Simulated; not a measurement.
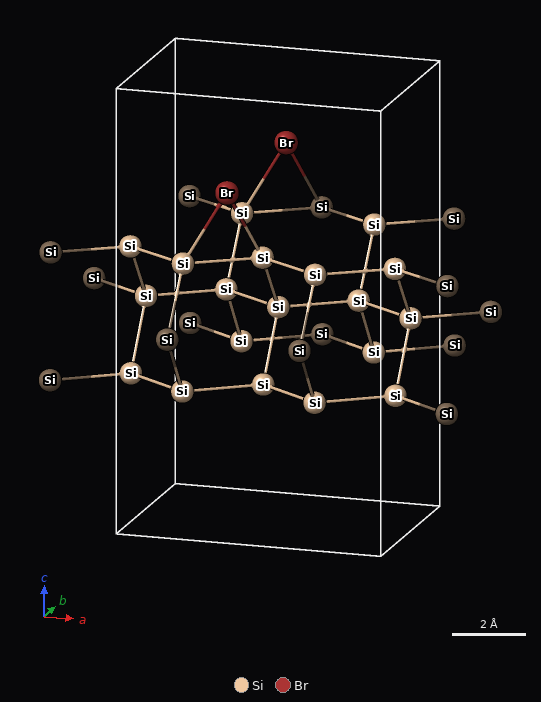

Fig. 1: The structure as given in the input (ball-and-stick view of the cell of the calculation, with the vacuum cut short, seen slightly off an axis; neighbours outside the cell are drawn fainter). An atom can appear more than once, as a periodic image.

Run report: Si$_{12}$Br, single-point calculation (part 1 of 2)

- system: Si$_{12}$Br (slab, 13 atoms in the cell)
- method: DFT PBEsol, scalar-relativistic, plane waves, PAW, PAW set soft_1, spin-polarised

The structure derives from an entry of the Crystallography Open Database. Figures and captions count atoms from 1; the log counts them from 0 in places.

## The input
```yaml
crystal:
  lattice:
    - [7.6832158184, 0.0, 0.0]
    - [0.0, 5.4328540065, 0.0]
    - [0.0, 0.0, 20.6622304524]
  atoms:
    - { symbol: Si, position: [0.25, 0.0, 0.1935899422] }
    - { symbol: Si, position: [0.75, 0.0, 0.1935899422] }
    - { symbol: Si, position: [0.0, 0.25, 0.1935899422] }
    - { symbol: Si, position: [0.5, 0.25, 0.1935899422] }
    - { symbol: Si, position: [0.0, 0.5047391769, 0.2835180875] }
    - { symbol: Si, position: [0.5, 0.5047391769, 0.2835180875] }
    - { symbol: Si, position: [0.25, 0.7452608231, 0.2835180875] }
    - { symbol: Si, position: [0.75, 0.7452608231, 0.2835180875] }
    - { symbol: Si, position: [0.25, 0.010068608, 0.3708326877] }
    - { symbol: Si, position: [0.75, 0.010068608, 0.3708326877] }
    - { symbol: Si, position: [0.0, 0.239931392, 0.3708326877] }
    - { symbol: Si, position: [0.5, 0.239931392, 0.3708326877] }
    - { symbol: Br, position: [0.4166666667, 0.010068608, 0.4744033068], spin: 1.0 }
basis:
  ecutwfc: 420
kpoints:
  mp_grid: { grid: [4, 5, 1] }
hamiltonian:
  xc: pbesol
  pseudopotentials: { kind: paw, paw: { folder: soft_1 } }
scf:
  occupations: { method: gaussian, width: 0.05 }
output:
  forces: true
  eigenvalues: true
  populations: true
  write_density: true
  write_potential: true
  elf: true
  volumetric_format: npy
magnetization:
  spin_polarized: true
efield:
  axis: 3
  dipole_correction: true
  ramp_width: 0.04
```

Command:
```bash
dft run input.yaml --threads 2 --pin off --max-ram 6144MiB --backend cpu --events-out ev --progress --plain --runs-dir out
```

## Output
```
Warning: [file] the record states the generating functional pbe (its physics header spells it `PBE`), which answers neither for hamiltonian.xc's functional nor for the pbesol family's — results may be inconsistent (PPs are generated against a specific XC)
Warning: [file] the record states the generating functional pbe (its physics header spells it `PBE`), which answers neither for hamiltonian.xc's functional nor for the pbesol family's — results may be inconsistent (PPs are generated against a specific XC)
Engine: dft, aarch64-unknown-linux-gnu
Pseudopotentials: kind: paw
Pseudopotential: Si, paw, valence charge 4, recommended cutoff 420 eV (normal), [file]
Pseudopotential: Br, paw, valence charge 7, recommended cutoff 420 eV (normal), [file]
Functional definition: PBEsol
  exchange = pbesol_x
  correlation = pbesol_c
Crystal: 13 atoms, lattice volume = 862.478 Å³
Basis set: ecut = 420 eV, 16819 PW (Γ), exchange–correlation on 108×80×288 points (8 copies of the dense FFT grid, shifted against one another)
Bands: 41, of which v1, the nominal top of the filled ones, is band 28 counted from 1 (27 counted from 0)
Symmetry: 1 space group operations
k-points: 11 of 20 (time reversal used)
Non-local potential: Si, projectors of the file, l = 0: 2, l = 1: 2, l = 2: 1
Non-local potential: Br, projectors of the file, l = 0: 2, l = 1: 2, l = 2: 2
PAW form: soft (Blöchl's): semilocal exchange-correlation on the pseudo side does not see the compensation charge
PAW frozen core: Si, regenerated for the run's functional, and the local potential with it (the file was generated under x = pbe(κ = 0.804, μ = 0.2195149727645171), c = pbe(β = 0.06672455060314922))
PAW frozen core: Br, regenerated for the run's functional, and the local potential with it (the file was generated under x = pbe(κ = 0.804, μ = 0.2195149727645171), c = pbe(β = 0.06672455060314922))
PAW one-centre angular grid: Si, 110 points (default); XC on 64 Gauss nodes
PAW one-centre angular grid: Br, 110 points (default); XC on 64 Gauss nodes
Initial density: superposition of atomic densities (neutral atoms: chi_scale 0, normalization atom)
Starting moments: Σ|m| = 1 μB on 1 of 13 sites
Initial wavefunctions: pseudopotential atomic-orbital guess
Functional: x = pbesol(κ = 0.804, μ = 0.12345679012345678), c = pbesol(β = 0.046)
SCF iter   1: F=—  HF=-10188.669176 eV  |F-HF|=—  |Δ(HF+E_count)|=         —  Δρ=1.31e-2 (↑1.31e-2 ↓1.25e-2)  dr2=9.74e0  dr2_m=1.38e-1  M=0.158 μB ∫|m|=0.287 μB  β_m=0.30  ethr=3.10e-3  p=-0.000 e·Å  D=-8.41e-8 V/Å  ΔV_dip=0.00 eV  dr2_dipole=2.97e-1  V_vac-E_F(+/−)=6.29/6.29 eV  ⟨swp⟩=10.2  Hψ=6268  notcnv=0  defer=22
efield: sawtooth ramp at fractional position 0.8140 (placed from the atoms, in the widest stretch of the axis that holds none; the zero of the levels goes with the place), width 0.0400; the density the first Hamiltonian is built on has a dipole p = -0.000 e·Å; the dipole correction subtracts the counter field D = -8.41e-8 V/Å, which shifts the + side's vacuum level by +0.00 eV against the − side's; the planar-averaged density in the ramp window peaks in size at 1.8e-7 e/Å³
preconditioner: auto → LDOS  [metal: Δε(μ)=0.006 eV  Ē_g=7.266 eV  σ=0.050 eV  W_gap=0.06  n_scr=80 (ndim 8)  ℏωp=9.2 eV  f_vac=0.562  D(μ)=12.07/eV (n_scr^D=62)]
spin=Collinear: LDOS preconditioning applied to the charge; magnetization (m = ρ↑ − ρ↓) channel mixes plain (no charge-response kernel on spin).
SCF iter   2: F=—  HF=-10187.506073 eV  |F-HF|=—  |Δ(HF+E_count)|=    1.16e0  Δρ=9.00e-3 (↑9.00e-3 ↓8.56e-3)  dr2=4.70e0  dr2_m=7.77e-2  M=0.139 μB ∫|m|=0.244 μB  β_m=0.30  ethr=3.10e-3  p=0.042 e·Å  D=8.81e-3 V/Å  ΔV_dip=-0.18 eV  dr2_dipole=5.95e-2  V_vac-E_F(+/−)=5.85/6.04 eV  ⟨swp⟩=3.2  Hψ=1368  notcnv=0  defer=124  κ⁻¹=1.0e0(r=1)
SCF iter   3: F=—  HF=-10186.629021 eV  |F-HF|=—  |Δ(HF+E_count)|=   8.77e-1  Δρ=3.77e-3 (↑3.77e-3 ↓3.30e-3)  dr2=6.85e-1  dr2_m=4.47e-2  M=0.085 μB ∫|m|=0.171 μB  β_m=0.30  ethr=3.10e-3  p=0.095 e·Å  D=1.99e-2 V/Å  ΔV_dip=-0.41 eV  dr2_dipole=2.32e-2  V_vac-E_F(+/−)=5.09/5.50 eV  ⟨swp⟩=3.1  Hψ=1729  notcnv=0  defer=124  κ⁻¹=8.1e-3(r=2)
SCF iter   4: F=—  HF=-10186.564396 eV  |F-HF|=—  |Δ(HF+E_count)|=   6.46e-2  Δρ=2.15e-3 (↑2.15e-3 ↓1.85e-3)  dr2=1.75e-1  dr2_m=2.47e-2  M=0.077 μB ∫|m|=0.143 μB  β_m=0.30  ethr=1.24e-3  p=0.058 e·Å  D=1.21e-2 V/Å  ΔV_dip=-0.25 eV  dr2_dipole=3.48e-3  V_vac-E_F(+/−)=4.99/5.24 eV  ⟨swp⟩=4.1  Hψ=1717  notcnv=0  defer=132  κ⁻¹=3.9e-3(r=3)
SCF iter   5: F=—  HF=-10186.557988 eV  |F-HF|=—  |Δ(HF+E_count)|=   6.41e-3  Δρ=1.58e-3 (↑1.58e-3 ↓1.45e-3)  dr2=5.69e-2  dr2_m=1.36e-2  M=0.078 μB ∫|m|=0.127 μB  β_m=0.30  ethr=3.18e-4  p=0.047 e·Å  D=9.86e-3 V/Å  ΔV_dip=-0.20 eV  dr2_dipole=3.82e-3  V_vac-E_F(+/−)=4.87/5.07 eV  ⟨swp⟩=3.2  Hψ=1159  notcnv=0  defer=132  κ⁻¹=1.2e-3(r=4)
SCF iter   6: F=—  HF=-10186.560341 eV  |F-HF|=—  |Δ(HF+E_count)|=   2.35e-3  Δρ=1.01e-3 (↑1.01e-3 ↓9.93e-4)  dr2=6.45e-3  dr2_m=7.54e-3  M=0.073 μB ∫|m|=0.112 μB  β_m=0.30  ethr=1.04e-4  p=0.027 e·Å  D=5.76e-3 V/Å  ΔV_dip=-0.12 eV  dr2_dipole=5.88e-4  V_vac-E_F(+/−)=4.83/4.95 eV  ⟨swp⟩=3.0  Hψ=1333  notcnv=0  defer=132  κ⁻¹=7.0e-5(r=5)
SCF iter   7: F=—  HF=-10186.563553 eV  |F-HF|=—  |Δ(HF+E_count)|=   3.21e-3  Δρ=7.49e-4 (↑7.49e-4 ↓7.35e-4)  dr2=2.16e-3  dr2_m=4.19e-3  M=0.068 μB ∫|m|=0.100 μB  β_m=0.46  ethr=1.17e-5  p=0.021 e·Å  D=4.43e-3 V/Å  ΔV_dip=-0.09 eV  dr2_dipole=1.47e-4  V_vac-E_F(+/−)=4.82/4.91 eV  ⟨swp⟩=1.9  Hψ=914  notcnv=0  defer=132
Mixer restart at iter 7: flushing history
spin-set hold released at iteration 7 (site moments contracting): the magnetisation degrees of freedom join the quasi-Newton model from the next iteration; the mixer history was flushed
SCF iter   8: F=—  HF=-10186.566250 eV  |F-HF|=—  |Δ(HF+E_count)|=   2.70e-3  Δρ=4.57e-4 (↑4.57e-4 ↓4.49e-4)  dr2=1.06e-3  dr2_m=1.55e-3  M=0.062 μB ∫|m|=0.086 μB  β_m=0.54  ethr=3.93e-6  p=0.020 e·Å  D=4.16e-3 V/Å  ΔV_dip=-0.09 eV  dr2_dipole=1.29e-4  V_vac-E_F(+/−)=4.82/4.91 eV  ⟨swp⟩=2.3  Hψ=1251  notcnv=0  defer=132
density mixer auto → msr1: a metal under ldos (density of states about μ 0.82 of a free-electron gas's, 80 screened modes)
SCF iter   9: F=—  HF=-10186.567891 eV  |F-HF|=—  |Δ(HF+E_count)|=   1.64e-3  Δρ=4.45e-5 (↑4.39e-5 ↓4.45e-5)  dr2=1.38e-4  dr2_m=8.60e-6  M=0.051 μB ∫|m|=0.060 μB  β_m=0.69  ethr=1.92e-6  p=0.016 e·Å  D=3.29e-3 V/Å  ΔV_dip=-0.07 eV  dr2_dipole=2.28e-5  V_vac-E_F(+/−)=4.82/4.88 eV  ⟨swp⟩=2.0  Hψ=1375  notcnv=0  defer=132
SCF iter  10: F=—  HF=-10186.567921 eV  |F-HF|=—  |Δ(HF+E_count)|=   2.96e-5  Δρ=2.43e-5 (↑2.29e-5 ↓2.43e-5)  dr2=3.12e-5  dr2_m=2.54e-6  M=0.049 μB ∫|m|=0.055 μB  β_m=0.79  ethr=2.51e-7  p=0.014 e·Å  D=2.85e-3 V/Å  ΔV_dip=-0.06 eV  dr2_dipole=5.47e-6  V_vac-E_F(+/−)=4.81/4.87 eV  ⟨swp⟩=2.6  Hψ=1286  notcnv=0  defer=132
SCF iter  11: F=—  HF=-10186.568010 eV  |F-HF|=—  |Δ(HF+E_count)|=   8.95e-5  Δρ=7.89e-6 (↑7.87e-6 ↓7.89e-6)  dr2=2.65e-6  dr2_m=3.22e-7  M=0.046 μB ∫|m|=0.052 μB  β_m=0.88  ethr=5.68e-8  p=0.012 e·Å  D=2.52e-3 V/Å  ΔV_dip=-0.05 eV  dr2_dipole=5.74e-9  V_vac-E_F(+/−)=4.81/4.87 eV  ⟨swp⟩=2.6  Hψ=1471  notcnv=0  defer=132
SCF iter  12: F=—  HF=-10186.568012 eV  |F-HF|=—  |Δ(HF+E_count)|=   1.70e-6  Δρ=4.74e-6 (↑4.74e-6 ↓4.61e-6)  dr2=5.43e-7  dr2_m=1.33e-7  M=0.044 μB ∫|m|=0.050 μB  β_m=0.85  ethr=4.82e-9  p=0.012 e·Å  D=2.43e-3 V/Å  ΔV_dip=-0.05 eV  dr2_dipole=2.80e-10  V_vac-E_F(+/−)=4.81/4.86 eV  ⟨swp⟩=2.3  Hψ=1403  notcnv=0  defer=132
SCF iter  13: F=—  HF=-10186.568013 eV  |F-HF|=—  |Δ(HF+E_count)|=   6.42e-7  Δρ=3.25e-6 (↑3.12e-6 ↓3.25e-6)  dr2=7.77e-8  dr2_m=7.50e-8  M=0.043 μB ∫|m|=0.048 μB  β_m=0.93  ethr=1.82e-10  p=0.011 e·Å  D=2.40e-3 V/Å  ΔV_dip=-0.05 eV  dr2_dipole=9.74e-9  V_vac-E_F(+/−)=4.81/4.86 eV  ⟨swp⟩=24.4  Hψ=10322  notcnv=0
SCF iter  14: F=—  HF=-10186.568013 eV  |F-HF|=—  |Δ(HF+E_count)|=   4.74e-7  Δρ=2.51e-6 (↑2.51e-6 ↓2.50e-6)  dr2=3.45e-8  dr2_m=4.70e-8  M=0.041 μB ∫|m|=0.047 μB  β_m=0.96  ethr=1.41e-10  p=0.011 e·Å  D=2.40e-3 V/Å  ΔV_dip=-0.05 eV  dr2_dipole=1.70e-9  V_vac-E_F(+/−)=4.81/4.86 eV  ⟨swp⟩=12.3  Hψ=6674  notcnv=0
SCF iter  15: F=—  HF=-10186.568013 eV  |F-HF|=—  |Δ(HF+E_count)|=   4.14e-7  Δρ=2.23e-6 (↑2.23e-6 ↓2.03e-6)  dr2=1.64e-8  dr2_m=3.47e-8  M=0.040 μB ∫|m|=0.045 μB  β_m=0.98  ethr=6.28e-11  p=0.011 e·Å  D=2.40e-3 V/Å  ΔV_dip=-0.05 eV  dr2_dipole=4.45e-10  V_vac-E_F(+/−)=4.81/4.86 eV  ⟨swp⟩=13.7  Hψ=7273  notcnv=0
SCF iter  16: F=—  HF=-10186.568014 eV  |F-HF|=—  |Δ(HF+E_count)|=   2.92e-7  Δρ=2.04e-6 (↑2.04e-6 ↓1.93e-6)  dr2=4.47e-9  dr2_m=3.08e-8  M=0.038 μB ∫|m|=0.043 μB  β_m=0.99  ethr=2.99e-11  p=0.011 e·Å  D=2.40e-3 V/Å  ΔV_dip=-0.05 eV  dr2_dipole=7.37e-11  V_vac-E_F(+/−)=4.81/4.86 eV  ⟨swp⟩=13.2  Hψ=6657  notcnv=0
SCF iter  17: F=—  HF=-10186.568014 eV  |F-HF|=—  |Δ(HF+E_count)|=   2.42e-7  Δρ=1.93e-6 (↑1.93e-6 ↓1.88e-6)  dr2=1.54e-9  dr2_m=2.85e-8  M=0.037 μB ∫|m|=0.042 μB  β_m=1.00  ethr=8.12e-12  p=0.011 e·Å  D=2.40e-3 V/Å  ΔV_dip=-0.05 eV  dr2_dipole=8.18e-11  V_vac-E_F(+/−)=4.81/4.86 eV  ⟨swp⟩=12.9  Hψ=6310  notcnv=0
SCF iter  18: F=—  HF=-10186.568015 eV  |F-HF|=—  |Δ(HF+E_count)|=   5.87e-7  Δρ=1.76e-6 (↑1.75e-6 ↓1.76e-6)  dr2=1.00e-9  dr2_m=2.43e-8  M=0.033 μB ∫|m|=0.038 μB  β_m=1.00  ethr=2.80e-12  p=0.011 e·Å  D=2.40e-3 V/Å  ΔV_dip=-0.05 eV  dr2_dipole=6.57e-12  V_vac-E_F(+/−)=4.81/4.86 eV  ⟨swp⟩=14.3  Hψ=7768  notcnv=0
SCF iter  19: F=—  HF=-10186.568015 eV  |F-HF|=—  |Δ(HF+E_count)|=   6.71e-7  Δρ=1.58e-6 (↑1.56e-6 ↓1.58e-6)  dr2=2.39e-9  dr2_m=1.93e-8  M=0.029 μB ∫|m|=0.033 μB  β_m=1.00  ethr=1.82e-12  p=0.011 e·Å  D=2.40e-3 V/Å  ΔV_dip=-0.05 eV  dr2_dipole=1.15e-11  V_vac-E_F(+/−)=4.81/4.86 eV  ⟨swp⟩=14.4  Hψ=7801  notcnv=0
SCF iter  20: F=—  HF=-10186.568016 eV  |F-HF|=—  |Δ(HF+E_count)|=   1.22e-6  Δρ=1.26e-6 (↑1.23e-6 ↓1.26e-6)  dr2=3.37e-9  dr2_m=1.20e-8  M=0.019 μB ∫|m|=0.022 μB  β_m=1.00  ethr=1.82e-12  p=0.011 e·Å  D=2.40e-3 V/Å  ΔV_dip=-0.05 eV  dr2_dipole=5.84e-12  V_vac-E_F(+/−)=4.81/4.86 eV  ⟨swp⟩=16.1  Hψ=8625  notcnv=0
SCF iter  21: F=—  HF=-10186.568017 eV  |F-HF|=—  |Δ(HF+E_count)|=   3.65e-7  Δρ=1.02e-6 (↑1.02e-6 ↓1.01e-6)  dr2=1.71e-9  dr2_m=8.03e-9  M=0.015 μB ∫|m|=0.017 μB  β_m=1.00  ethr=1.82e-12  p=0.011 e·Å  D=2.40e-3 V/Å  ΔV_dip=-0.05 eV  dr2_dipole=2.87e-12  V_vac-E_F(+/−)=4.81/4.86 eV  ⟨swp⟩=14.3  Hψ=7713  notcnv=0
SCF iter  22: F=—  HF=-10186.568017 eV  |F-HF|=—  |Δ(HF+E_count)|=   5.83e-7  Δρ=5.99e-7 (↑5.71e-7 ↓5.99e-7)  dr2=4.24e-9  dr2_m=2.35e-9  M=0.002 μB ∫|m|=0.003 μB  β_m=1.00  ethr=1.82e-12  p=0.011 e·Å  D=2.40e-3 V/Å  ΔV_dip=-0.05 eV  dr2_dipole=9.81e-11  V_vac-E_F(+/−)=4.81/4.86 eV  ⟨swp⟩=16.6  Hψ=8791  notcnv=0
SCF iter  23: F=—  HF=-10186.568017 eV  |F-HF|=—  |Δ(HF+E_count)|=   3.76e-8  Δρ=2.76e-7 (↑2.61e-7 ↓2.76e-7)  dr2=1.48e-9  dr2_m=4.36e-10  M=0.000 μB ∫|m|=0.001 μB  β_m=1.00  ethr=1.82e-12  p=0.011 e·Å  D=2.40e-3 V/Å  ΔV_dip=-0.05 eV  dr2_dipole=1.53e-11  V_vac-E_F(+/−)=4.81/4.86 eV  ⟨swp⟩=12.2  Hψ=6551  notcnv=0
SCF iter  24: F=—  HF=-10186.568017 eV  |F-HF|=—  |Δ(HF+E_count)|=   3.75e-9  Δρ=1.74e-7 (↑1.37e-7 ↓1.74e-7)  dr2=7.48e-10  dr2_m=1.35e-10  M=0.000 μB ∫|m|=0.000 μB  β_m=0.94  ethr=1.82e-12  p=0.011 e·Å  D=2.40e-3 V/Å  ΔV_dip=-0.05 eV  dr2_dipole=4.24e-13  V_vac-E_F(+/−)=4.81/4.86 eV  ⟨swp⟩=9.7  Hψ=5380  notcnv=0
SCF iter  25: F=-10186.568017 eV  HF=-10186.568017 eV  |F-HF|=9.09e-11  |Δ(HF+E_count)|=   1.57e-9  Δρ=1.04e-7 (↑7.40e-8 ↓1.04e-7)  dr2=2.90e-10  dr2_m=4.34e-11  M=0.000 μB ∫|m|=0.000 μB  ethr=1.36e-12  p=0.011 e·Å  D=2.40e-3 V/Å  ΔV_dip=-0.05 eV  dr2_dipole=1.24e-12  V_vac-E_F(+/−)=4.81/4.86 eV  ⟨swp⟩=9.0  Hψ=5090  notcnv=0
SCF 1 converged in 25 iterations: F = -10186.568017 eV  dr2 = 2.90e-10
  greatest PAW one-centre occupation: 0.919 electrons in one spin orbital (limit 2), on the Br atom at site 12 (counted from 0), in its partial waves of l = 0
```

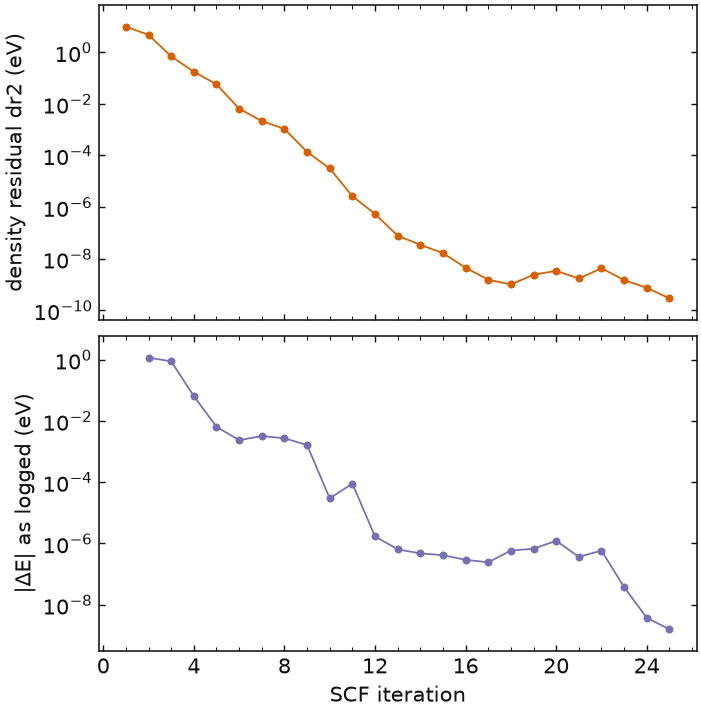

Fig. 2: Convergence of the self-consistent field: density residual dr2 and size of the energy change against the SCF iteration. The residual falls unevenly and jumps up by a factor of two or more 2 times on the way down.

Run time: the PBEsol single point behind this (13 atoms in its input) needed 5.1 min of wall time on 2 threads of Arm Neoverse N1, with a peak memory of 1.3 GiB. The host was shared, and the program was a development build.
